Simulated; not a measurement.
# The vacancy V_Na (site 2) in Na3BrO (Pm-3m) at charge +1

One charge state (+1) of a vacancy in Na3BrO (Pm-3m), run in a cell of 60 host atoms with 1 Na taken out.

Program: an electronic-structure code. Level of theory: plane-wave PAW DFT, PBEsol; relaxation and single points of a defect supercell at fixed charge in a uniform background. Results are calculated unless marked as measured.

## Step 1: The starting structure

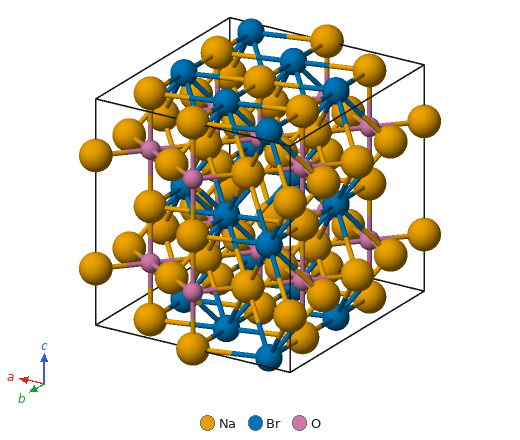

Start, viewed from a free direction; sodium orange, bromine blue, oxygen pink. Some periodic images of atoms are drawn too.

The cell holds 59 atoms: 35 Na, 12 Br and 12 O. Cell: a = 10.156 Å, b = 12.847 Å, c = 9.084 Å, α = 90.0°, β = 90.0°, γ = 108.4°. It derives from Na3BrO (space group Pm-3m). Nearest the centre at fractional (0.667, 0.417, 0.500): O15 at 2.27 Å, O29 at 2.27 Å, Na18 at 3.21 Å, Na3 at 3.21 Å, Br54 at 3.21 Å, Br26 at 3.21 Å, Na35 at 3.21 Å, Na50 at 3.21 Å. The cell carries charge +1.

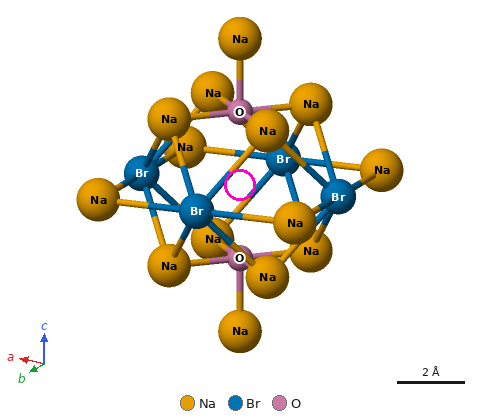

The atoms within 5 Å of the centre. A ring marks the centre wherever it is empty.

Structure file:

```xyz
59
Lattice="9.0841 4.5420 0.0000 -9.0841 9.0841 0.0000 0.0000 0.0000 9.0841" Properties=species:S:1:pos:R:3 pbc="T T T"
Na    0.0000    2.2710    2.2710
Na    4.5420    2.2710    2.2710
Na    4.5420    6.8130    2.2710
Na   -2.2710    4.5420    2.2710
Na    2.2710    4.5420    2.2710
Na    6.8130    4.5420    2.2710
Na   -2.2710    2.2710    0.0000
Na    2.2710    2.2710    0.0000
Na    2.2710    6.8130    0.0000
Br    0.0000    0.0000    0.0000
Br    0.0000    4.5420    0.0000
Br    4.5420    4.5420    0.0000
O    -2.2710    2.2710    2.2710
O     2.2710    2.2710    2.2710
O     2.2710    6.8130    2.2710
Na    0.0000    2.2710    6.8130
Na    4.5420    2.2710    6.8130
Na    4.5420    6.8130    6.8130
Na   -2.2710    4.5420    6.8130
Na    2.2710    4.5420    6.8130
Na    6.8130    4.5420    6.8130
Na   -2.2710    2.2710    4.5420
Na    2.2710    2.2710    4.5420
Br    0.0000    0.0000    4.5420
Br    0.0000    4.5420    4.5420
Br    4.5420    4.5420    4.5420
O    -2.2710    2.2710    6.8130
O     2.2710    2.2710    6.8130
O     2.2710    6.8130    6.8130
Na   -4.5420    6.8130    2.2710
Na    0.0000    6.8130    2.2710
Na    0.0000   11.3551    2.2710
Na   -6.8130    9.0841    2.2710
Na   -2.2710    9.0841    2.2710
Na    2.2710    9.0841    2.2710
Na   -6.8130    6.8130    0.0000
Na   -2.2710    6.8130    0.0000
Na   -2.2710   11.3551    0.0000
Br   -4.5420    4.5420    0.0000
Br   -4.5420    9.0841    0.0000
Br    0.0000    9.0841    0.0000
O    -6.8130    6.8130    2.2710
O    -2.2710    6.8130    2.2710
O    -2.2710   11.3551    2.2710
Na   -4.5420    6.8130    6.8130
Na    0.0000    6.8130    6.8130
Na    0.0000   11.3551    6.8130
Na   -6.8130    9.0841    6.8130
Na   -2.2710    9.0841    6.8130
Na    2.2710    9.0841    6.8130
Na   -6.8130    6.8130    4.5420
Na   -2.2710    6.8130    4.5420
Na   -2.2710   11.3551    4.5420
Br   -4.5420    4.5420    4.5420
Br   -4.5420    9.0841    4.5420
Br    0.0000    9.0841    4.5420
O    -6.8130    6.8130    6.8130
O    -2.2710    6.8130    6.8130
O    -2.2710   11.3551    6.8130
```

Screening for the image-charge correction: ε∞ = 3.26, ε0 = 9.40, from a response run on this crystal (DFPT, PBEsol) at that run's own cell.

The cell's shortest repeat is 9.1 Å.

The run is spin-polarised, with the moment locked to 2 μB.

## Step 2: Geometry, PBEsol

Random displacements of about 0.05 Å break the site symmetry at the start, so that the relaxation can reach a distorted minimum if there is one. Forces are taken at one point at (¼, ¼, ¼). The cell holds 1 electron fewer than the neutral one, with a uniform background that keeps it neutral on the whole. The moment is locked at 2 μB to get this spin state; other moments, where tried, are runs of their own.

The input, qp1_M2.relax/input.yaml:

```yaml
crystal:
  lattice:
    - [9.08406599, 4.54203299, 0.0]
    - [-4.54203299, 4.54203299, 0.0]
    - [0.0, 0.0, 4.54203299]
  atoms:
    - { symbol: Na, position: [0.16666667, 0.33333333, 0.5] }
    - { symbol: Na, position: [0.5, 0.0, 0.5] }
    - { symbol: Na, position: [0.83333333, 0.66666667, 0.5] }
    - { symbol: Na, position: [0.16666667, 0.83333333, 0.5] }
    - { symbol: Na, position: [0.5, 0.5, 0.5] }
    - { symbol: Na, position: [0.83333333, 0.16666667, 0.5] }
    - { symbol: Na, position: [0.0, 0.5, 0.0] }
    - { symbol: Na, position: [0.33333333, 0.16666667, 0.0] }
    - { symbol: Na, position: [0.66666667, 0.83333333, 0.0] }
    - { symbol: Br, position: [0.0, 0.0, 0.0] }
    - { symbol: Br, position: [0.33333333, 0.66666667, 0.0] }
    - { symbol: Br, position: [0.66666667, 0.33333333, 0.0] }
    - { symbol: O, position: [0.0, 0.5, 0.5] }
    - { symbol: O, position: [0.33333333, 0.16666667, 0.5] }
    - { symbol: O, position: [0.66666667, 0.83333333, 0.5] }
  supercell: [1, 2, 2]
  defects: [{ vacancy: 23 }]
total_charge: 1
basis:
  ecutwfc: 420
  xc_grid: 2
hamiltonian:
  xc: pbesol
kpoints:
  mp_grid: { grid: [1, 1, 1], shift: [0.25, 0.25, 0.25] }
magnetization:
  spin_polarized: true
  initial_magnetization: 2
  spin_locking: { lock_magnetization: hard }
scf:
  occupations: { method: fixed }
  max_iter: 60
output:
  forces: true
  charged_corrections: { epsilon: 3.26, static_epsilon: 9.4 }
relax:
  f_tol: 0.02
  max_steps: 80
  random_displacement: { amplitude: 0.05, seed: 6022 }
checkpoint:
  write: "../qp1_M2.relax.run"
  compress: false
  write_wavefunctions: true
  write_every: 100000
```

Launch:

```console
dft run input.yaml --threads 4 --pin off --max-ram 7536MiB --backend cpu --events-out ev --progress --plain --runs-dir out
```

Numbers of over 12 decimals in the logs are rounded to 6 here.

The program printed:

```text
[... repeated set-up lines and file paths are left out, and long positions are rounded to six places ...]
Engine: dft, x86_64-unknown-linux-gnu
Pseudopotentials: kind: paw
Pseudopotential: Na, paw, valence charge 9, recommended cutoff 420 eV (normal), Na.paw
Pseudopotential: Br, paw, valence charge 7, recommended cutoff 420 eV (normal), Br.paw
Pseudopotential: O, paw, valence charge 6, recommended cutoff 420 eV (normal), O.paw
Functional definition: PBEsol
  exchange = pbesol_x
  correlation = pbesol_c
Crystal: 59 atoms, lattice volume = 1124.429 Å³
Basis set: ecut = 420 eV, 22007 PW (Γ), exchange–correlation on 144×180×128 points (8 copies of the dense FFT grid, shifted against one another)
Bands: 295, of which v1, the nominal top of the filled ones, is band 235 counted from 1 (234 counted from 0)
Symmetry: 1 space group operations
k-points: 1
Non-local potential: Na, projectors of the file, l = 0: 3, l = 1: 2, l = 2: 1
Non-local potential: Br, projectors of the file, l = 0: 2, l = 1: 2, l = 2: 2
Non-local potential: O, projectors of the file, l = 0: 2, l = 1: 2, l = 2: 1
PAW form: soft (Blöchl's): semilocal exchange-correlation on the pseudo side does not see the compensation charge
PAW frozen core: Na, regenerated for the run's functional, and the local potential with it (the file was generated under x = pbe(κ = 0.804, μ = 0.219515), c = pbe(β = 0.066725))
PAW frozen core: Br, regenerated for the run's functional, and the local potential with it (the file was generated under x = pbe(κ = 0.804, μ = 0.219515), c = pbe(β = 0.066725))
PAW frozen core: O, regenerated for the run's functional, and the local potential with it (the file was generated under x = pbe(κ = 0.804, μ = 0.219515), c = pbe(β = 0.066725))
PAW one-centre angular grid: Na, 110 points (default); XC on 64 Gauss nodes
PAW one-centre angular grid: Br, 110 points (default); XC on 64 Gauss nodes
PAW one-centre angular grid: O, 110 points (default); XC on 64 Gauss nodes
Initial density: superposition of atomic densities (chi_scale 0.1, normalization cell, long waves kept (reshape's long-wave potential 0.25 eV rms))
Starting moments: Σ|m| = 2 μB on 59 of 59 sites
Initial wavefunctions: pseudopotential atomic-orbital guess
Functional: x = pbesol(κ = 0.804, μ = 0.123457), c = pbesol(β = 0.046)
SCF iter   1: F=—  HF=-91308.750064 eV  |F-HF|=—  |Δ(HF+E_count)|=         —  Δρ=4.69e-2 (↑3.53e-2 ↓4.69e-2)  dr2=8.48e1  dr2_m=1.43e0  M=2.000 μB ∫|m|=2.106 μB  β_m=0.30  ethr=3.10e-3  ⟨swp⟩=5.0  Hψ=1994  notcnv=0  defer=112
preconditioner: auto → Resta (q_TF=auto, 2.359 Å⁻¹)  ε∞=3.5  [insulator: Δε(μ)=0.140 eV  Ē_g=8.960 eV  n_scr=252 (ndim 8)  ℏωp=14.3 eV  f_vac=0.004  ε∞_Penn≈3.5]
spin=Collinear: Resta preconditioning applied to the charge; magnetization (m = ρ↑ − ρ↓) channel mixes plain (no charge-response kernel on spin).
SCF iter   2: F=—  HF=-91288.951045 eV  |F-HF|=—  |Δ(HF+E_count)|=    1.98e1  Δρ=2.64e-2 (↑2.13e-2 ↓2.64e-2)  dr2=3.63e1  dr2_m=1.59e-1  M=2.000 μB ∫|m|=2.079 μB  β_m=0.43  ethr=3.10e-3  ⟨swp⟩=2.0  Hψ=1034  notcnv=0  defer=115
SCF iter   3: F=—  HF=-91280.954863 eV  |F-HF|=—  |Δ(HF+E_count)|=    8.00e0  Δρ=2.71e-2 (↑1.12e-2 ↓2.71e-2)  dr2=2.27e1  dr2_m=1.11e0  M=2.000 μB ∫|m|=2.184 μB  β_m=0.43  ethr=3.10e-3  ⟨swp⟩=4.0  Hψ=1123  notcnv=0  defer=114
SCF iter   4: F=—  HF=-91276.207263 eV  |F-HF|=—  |Δ(HF+E_count)|=    4.75e0  Δρ=1.09e-2 (↑5.23e-3 ↓1.09e-2)  dr2=3.33e0  dr2_m=2.28e-1  M=2.000 μB ∫|m|=2.169 μB  β_m=0.61  ethr=3.10e-3  ⟨swp⟩=2.0  Hψ=826  notcnv=0  defer=115
SCF iter   5: F=—  HF=-91276.436766 eV  |F-HF|=—  |Δ(HF+E_count)|=   2.30e-1  Δρ=2.21e-2 (↑5.07e-3 ↓2.21e-2)  dr2=1.25e1  dr2_m=1.02e0  M=2.000 μB ∫|m|=2.273 μB  β_m=0.53  ethr=7.09e-4  ⟨swp⟩=2.0  Hψ=824  notcnv=0  defer=116  recentre
SCF iter   6: F=—  HF=-91276.867905 eV  |F-HF|=—  |Δ(HF+E_count)|=   4.31e-1  Δρ=2.80e-2 (↑4.90e-3 ↓2.80e-2)  dr2=2.02e1  dr2_m=1.58e0  M=2.000 μB ∫|m|=2.346 μB  β_m=0.37  ethr=7.09e-4  ⟨swp⟩=3.0  Hψ=677  notcnv=0  defer=116
SCF iter   7: F=—  HF=-91276.020241 eV  |F-HF|=—  |Δ(HF+E_count)|=   8.48e-1  Δρ=2.03e-2 (↑1.85e-3 ↓2.03e-2)  dr2=9.60e0  dr2_m=9.78e-1  M=2.000 μB ∫|m|=2.400 μB  β_m=0.42  ethr=7.09e-4  ⟨swp⟩=2.0  Hψ=824  notcnv=0  defer=116
SCF iter   8: F=—  HF=-91275.701974 eV  |F-HF|=—  |Δ(HF+E_count)|=   3.18e-1  Δρ=1.28e-2 (↑2.33e-3 ↓1.28e-2)  dr2=3.80e0  dr2_m=3.86e-1  M=2.000 μB ∫|m|=2.261 μB  β_m=0.36  ethr=7.09e-4  ⟨swp⟩=2.0  Hψ=554  notcnv=0  defer=116
SCF iter   9: F=—  HF=-91275.662533 eV  |F-HF|=—  |Δ(HF+E_count)|=   3.94e-2  Δρ=1.36e-2 (↑1.95e-3 ↓1.36e-2)  dr2=3.55e0  dr2_m=4.40e-1  M=2.000 μB ∫|m|=2.264 μB  β_m=0.30  ethr=7.09e-4  ⟨swp⟩=1.5  Hψ=632  notcnv=0  defer=113
SCF iter  10: F=—  HF=-91275.611731 eV  |F-HF|=—  |Δ(HF+E_count)|=   5.08e-2  Δρ=4.86e-3 (↑1.08e-3 ↓4.86e-3)  dr2=4.84e-1  dr2_m=6.05e-2  M=2.000 μB ∫|m|=2.205 μB  β_m=0.37  ethr=7.09e-4  ⟨swp⟩=1.0  Hψ=480  notcnv=0  defer=110
SCF iter  11: F=—  HF=-91275.683777 eV  |F-HF|=—  |Δ(HF+E_count)|=   7.20e-2  Δρ=1.23e-2 (↑1.11e-3 ↓1.23e-2)  dr2=3.29e0  dr2_m=3.60e-1  M=2.000 μB ∫|m|=2.282 μB  β_m=0.23  ethr=1.03e-4  ⟨swp⟩=2.0  Hψ=623  notcnv=0  defer=116  recentre
SCF iter  12: F=—  HF=-91275.625537 eV  |F-HF|=—  |Δ(HF+E_count)|=   5.82e-2  Δρ=6.64e-3 (↑9.07e-4 ↓6.64e-3)  dr2=8.21e-1  dr2_m=1.01e-1  M=2.000 μB ∫|m|=2.239 μB  β_m=0.19  ethr=1.03e-4  ⟨swp⟩=2.0  Hψ=603  notcnv=0  defer=116
SCF iter  13: F=—  HF=-91275.614702 eV  |F-HF|=—  |Δ(HF+E_count)|=   1.08e-2  Δρ=4.22e-3 (↑6.66e-4 ↓4.22e-3)  dr2=1.96e-1  dr2_m=4.35e-2  M=2.000 μB ∫|m|=2.217 μB  β_m=0.17  ethr=1.03e-4  ⟨swp⟩=1.5  Hψ=561  notcnv=0  defer=114
SCF iter  14: F=—  HF=-91275.616261 eV  |F-HF|=—  |Δ(HF+E_count)|=   1.56e-3  Δρ=3.98e-3 (↑4.68e-4 ↓3.98e-3)  dr2=2.05e-1  dr2_m=3.95e-2  M=2.000 μB ∫|m|=2.226 μB  β_m=0.18  ethr=4.18e-5  ⟨swp⟩=2.0  Hψ=494  notcnv=0  defer=114
SCF iter  15: F=—  HF=-91275.619153 eV  |F-HF|=—  |Δ(HF+E_count)|=   2.89e-3  Δρ=4.09e-3 (↑3.90e-4 ↓4.09e-3)  dr2=2.56e-1  dr2_m=4.11e-2  M=2.000 μB ∫|m|=2.225 μB  β_m=0.15  ethr=4.18e-5  ⟨swp⟩=1.5  Hψ=557  notcnv=0  defer=114
SCF iter  16: F=—  HF=-91275.614110 eV  |F-HF|=—  |Δ(HF+E_count)|=   5.04e-3  Δρ=2.48e-3 (↑3.21e-4 ↓2.48e-3)  dr2=5.75e-2  dr2_m=1.66e-2  M=2.000 μB ∫|m|=2.220 μB  β_m=0.15  ethr=4.18e-5  ⟨swp⟩=1.5  Hψ=481  notcnv=0  defer=111
SCF iter  17: F=—  HF=-91275.614859 eV  |F-HF|=—  |Δ(HF+E_count)|=   7.49e-4  Δρ=2.02e-3 (↑3.23e-4 ↓2.02e-3)  dr2=4.40e-2  dr2_m=1.12e-2  M=2.000 μB ∫|m|=2.219 μB  β_m=0.14  ethr=1.22e-5  ⟨swp⟩=2.0  Hψ=580  notcnv=0  defer=114
[...]
SCF iter  26: F=—  HF=-91276.166615 eV  |F-HF|=—  |Δ(HF+E_count)|=   7.59e-8  Δρ=1.44e-5 (↑2.16e-6 ↓1.44e-5)  dr2=3.05e-6  dr2_m=5.60e-7  M=2.000 μB ∫|m|=2.209 μB  β_m=0.22  ethr=2.15e-10  ⟨swp⟩=2.0  Hψ=538  notcnv=0  defer=112  recentre
SCF iter  27: F=—  HF=-91276.166615 eV  |F-HF|=—  |Δ(HF+E_count)|=   1.73e-8  Δρ=8.37e-6 (↑1.77e-6 ↓8.37e-6)  dr2=1.00e-6  dr2_m=1.85e-7  M=2.000 μB ∫|m|=2.209 μB  β_m=0.23  ethr=2.15e-10  ⟨swp⟩=2.0  Hψ=517  notcnv=0  defer=112
SCF iter  28: F=—  HF=-91276.166615 eV  |F-HF|=—  |Δ(HF+E_count)|=   1.35e-8  Δρ=7.59e-6 (↑1.63e-6 ↓7.59e-6)  dr2=1.17e-6  dr2_m=1.27e-7  M=2.000 μB ∫|m|=2.209 μB  β_m=0.19  ethr=2.13e-10  ⟨swp⟩=1.5  Hψ=513  notcnv=0  defer=112
SCF iter  29: F=—  HF=-91276.166615 eV  |F-HF|=—  |Δ(HF+E_count)|=   2.37e-8  Δρ=7.49e-6 (↑1.15e-6 ↓7.49e-6)  dr2=7.31e-7  dr2_m=1.47e-7  M=2.000 μB ∫|m|=2.209 μB  β_m=0.16  ethr=2.13e-10  ⟨swp⟩=1.0  Hψ=478  notcnv=0  defer=112
SCF iter  30: F=—  HF=-91276.166615 eV  |F-HF|=—  |Δ(HF+E_count)|=   4.15e-9  Δρ=4.69e-6 (↑8.72e-7 ↓4.69e-6)  dr2=3.94e-7  dr2_m=5.50e-8  M=2.000 μB ∫|m|=2.209 μB  β_m=0.12  ethr=1.55e-10  ⟨swp⟩=1.0  Hψ=478  notcnv=0  defer=112
SCF iter  31: F=—  HF=-91276.166615 eV  |F-HF|=—  |Δ(HF+E_count)|=   8.77e-9  Δρ=4.13e-6 (↑7.10e-7 ↓4.13e-6)  dr2=1.97e-7  dr2_m=4.67e-8  M=2.000 μB ∫|m|=2.209 μB  β_m=0.11  ethr=8.38e-11  ⟨swp⟩=1.0  Hψ=478  notcnv=0  defer=112
iter 32 did not close the SCF: its close was put off for a magnetic moment that had not settled (scf_convergence_deferred on its scf_iter line)
SCF iter  32: F=-91276.166615 eV  HF=-91276.166615 eV  |F-HF|=1.21e-8  |Δ(HF+E_count)|=   2.37e-9  Δρ=1.67e-6 (↑7.42e-7 ↓1.67e-6)  dr2=2.41e-8  dr2_m=8.67e-9  M=2.000 μB ∫|m|=2.209 μB  β_m=0.22  ethr=2.13e-11  ⟨swp⟩=1.0  Hψ=1168  notcnv=0
iter 33 did not close the SCF: its close was put off for a magnetic moment that had not settled (scf_convergence_deferred on its scf_iter line)
SCF iter  33: F=-91276.166615 eV  HF=-91276.166615 eV  |F-HF|=3.82e-8  |Δ(HF+E_count)|=  1.46e-11  Δρ=2.15e-6 (↑4.61e-7 ↓2.15e-6)  dr2=5.33e-8  dr2_m=1.26e-8  M=2.000 μB ∫|m|=2.209 μB  β_m=0.27  ethr=5.14e-12  ⟨swp⟩=1.0  Hψ=1124  notcnv=0
SCF iter  34: F=—  HF=-91276.166615 eV  |F-HF|=—  |Δ(HF+E_count)|=   2.72e-9  Δρ=2.47e-6 (↑3.45e-7 ↓2.47e-6)  dr2=1.03e-7  dr2_m=1.49e-8  M=2.000 μB ∫|m|=2.209 μB  β_m=0.19  ethr=5.14e-12  ⟨swp⟩=2.0  Hψ=607  notcnv=0  defer=112
SCF iter  35: F=-91276.166615 eV  HF=-91276.166615 eV  |F-HF|=1.75e-9  |Δ(HF+E_count)|=   2.71e-9  Δρ=4.56e-7 (↑2.09e-7 ↓4.56e-7)  dr2=2.68e-9  dr2_m=6.82e-10  M=2.000 μB ∫|m|=2.209 μB  ethr=5.14e-12  ⟨swp⟩=1.0  Hψ=1196  notcnv=0
SCF 4 converged in 35 iterations: F = -91276.166615 eV  dr2 = 2.68e-9
relax step   4: F+E_penalty+E_count = -91276.16661522 eV  Δ(F+E_penalty+E_count) = -9.057e-3 eV  max|allowed force component| = 1.184e-2 eV/Å  Δτ_max = 0.0505 Å  (35 SCF iters, accepted)
NSCF: frozen V_eff on 1 k-points
the band table was solved once a step of the walk had ended and its energy, with any forces and stress, was formed, with the checks that follow a solve (2479 applications of the Hamiltonian). They found nothing against the state; [...]
SCF converged after 35 iterations
Stability checked in part: among states of this total moment the steps that led to this state did not find it unstable. No probe was made; neither looks for a lower state of another moment (fixed_total_moment; see scf.lower_state_search)
Magnetization: 2.0000 μB (236.0000 up, 234.0000 down)
Absolute magnetization: 2.2120 μB (∫|ρ↑−ρ↓|, with the PAW one-centre terms)
Spin contamination: 0.0080 ħ² per cell (⟨S²⟩ above its minimum at these occupations)
Per-site moments (μB) at R_I (Å): [(0.00120154, 0.939140), (0.00143741, 0.937621), (-2.849730276867508e-5, 0.933088), [... 56 left out ...]
Free energy (F): -91276.166615 eV
Harris-Foulkes:  -91276.166615 eV  (|F-HF|=1.75e-9)
Internal energy: -91276.166615 eV  (E = F + TS)
E sigma→0 (E₀):  -91276.166615 eV
Fermi energy:    3.177219 (↑ 3.081942, ↓ 3.177219) eV
--- Per-component energies (eV) ---
  E_band       = -7481.303895
  E_kinetic    = 7929.107338
  E_local      = -53129.534801  (includes V_loc(G=0)·N_el)
  E_nonlocal   = 5487.915489
  E_hartree    = 19136.859975
  E_xc         = -5370.327949
  E_vxc        = -4124.142186  (∫ρ·V_xc dr)
  E_paw        = -37123.475891  (= ΣΔE_a)
  E_vpaw       = -1918.398389  (= ΣTr[D̂ρ^β])
  E_aug_tail   = 0.028061  (compensation charges beyond the density's cutoff)
  E_ewald      = -28210.183818
  E_core_change = 3.444981  (= ΣΔE_core)
  E_smearing   = -0.000000  (= −TS)
  E_closure    = -0.000000  (closes the sum)
  E_deformation_potential = 11.204667  (in the stress; not in F)
  Σ components = -91276.166615   (vs F -91276.166615, Δ=0.00e0)
--- Forces (eV/Å), atoms counted from 1 ---
  atom   1  Na    -0.00125227    -0.00038263    -0.00558124
  atom   2  Na     0.00282340     0.00193764    -0.00075819
  atom   3  Na     0.00053925     0.00045268    -0.00088952
  [... 1 atom left out ...]
  atom   5  Na     0.00165319     0.00271209    -0.00548006
  [... 9 atoms left out ...]
  atom  15  O     -0.00135891    -0.00191586    -0.00038101
  [... 2 atoms left out ...]
  atom  18  Na     0.00101058     0.00004492     0.00293456
  [... 1 atom left out ...]
  atom  20  Na     0.00296286     0.00385551     0.00516809
  [... 5 atoms left out ...]
  atom  26  Br     0.00442994    -0.01183820    -0.00075817
  [... 2 atoms left out ...]
  atom  29  O      0.00016203    -0.00094739     0.00242045
  [... 5 atoms left out ...]
  atom  35  Na    -0.00102949    -0.00370884    -0.00551923
  [... 14 atoms left out ...]
  atom  50  Na    -0.00129867    -0.00274444     0.00518330
  [... 3 atoms left out ...]
  atom  54  Br     0.01017558     0.00672535     0.00024923
  [... 5 atoms left out ...]
  max |Σ_I F_I| component: 7.01e-6 eV/Å
--- Charged-cell corrections in eV (Makov–Payne, q = +1.000 e, ε = 9.400) ---
  F (periodic)     = -91276.166615  (uncorrected; the corrections below are reported, never added to it)
  E_corr1          = +0.204511  (monopole, q²α_M/2εL)
  F Makov-Payne    = -91275.962104  (F + E_corr1; no measured alignment; for a localised charge, not one spread in a band: unchecked)
  no potential alignment in this run, which stands beside a crystal: run the host's input off dft write-host-input, and read the two finished runs by dft place-levels (neither reads a slab, a wire or a sheet, whose cell leaves a vacuum)
--- Band table (eV) ---
  k-point 0 ↑: bands = ["-46.6089", "-46.6079", "-46.6059", "-46.6059", [... 287 left out ...] "11.0830", "11.1648", "11.2016", "11.2145"]
  k-point 0 ↓: bands = ["-46.6068", "-46.6057", "-46.6039", "-46.6038", [... 287 left out ...] "11.0891", "11.1774", "11.2113", "11.2251"]
--- Relaxed structure (4 steps of the walk, 4 accepted, 0 SCFs on fresh bases) ---
  F+E_penalty+E_count = -91276.16661522 eV   max|allowed force component| = 1.184e-2 eV/Å
  atoms:
    - { symbol: Na, position: [0.167217, 0.168209, 0.243919] }
    - { symbol: Na, position: [0.500889, 0.001110, 0.249594] }
    - { symbol: Na, position: [0.831816, 0.334738, 0.269657] }
    [... 1 atom left out ...]
    - { symbol: Na, position: [0.502473, 0.252427, 0.271193] }
    [... 9 atoms left out ...]
    - { symbol: O, position: [0.667137, 0.417051, 0.238013] }
    [... 2 atoms left out ...]
    - { symbol: Na, position: [0.831401, 0.334383, 0.730691] }
    [... 1 atom left out ...]
    - { symbol: Na, position: [0.502308, 0.252532, 0.727519] }
    [... 5 atoms left out ...]
    - { symbol: Br, position: [0.667021, 0.161291, 0.499529] }
    [... 2 atoms left out ...]
    - { symbol: O, position: [0.667131, 0.417024, 0.761905] }
    [... 5 atoms left out ...]
    - { symbol: Na, position: [0.831754, 0.581581, 0.272627] }
    [... 14 atoms left out ...]
    - { symbol: Na, position: [0.831798, 0.581591, 0.728704] }
    [... 3 atoms left out ...]
    - { symbol: Br, position: [0.007127, 0.502644, 0.500466] }
    [... 5 atoms left out ...]
```

It took 3.9 min on 4 threads of Intel Xeon 6975P-C (Granite Rapids), shared host; peak memory 3.6 GiB; 15 min of CPU time.

(Continued in part 2 of 2.)

[Logs are printed without paths, hosts, clocks, repeated set-up lines and the standing remarks that a program may print on its own settings, such as how far it seeks lower states.]

[Hosts, paths, dates, database ids (printed as entryN), source tags and the programs' standing remarks are cut or masked in the printed files.]

[A defect's name tells the site on which it was built; relaxed atoms can leave that site.]

[For some hosts the program warned that the k-mesh of the response run may be too coarse for force constants and the static dielectric constant; such warnings are not shown here.]
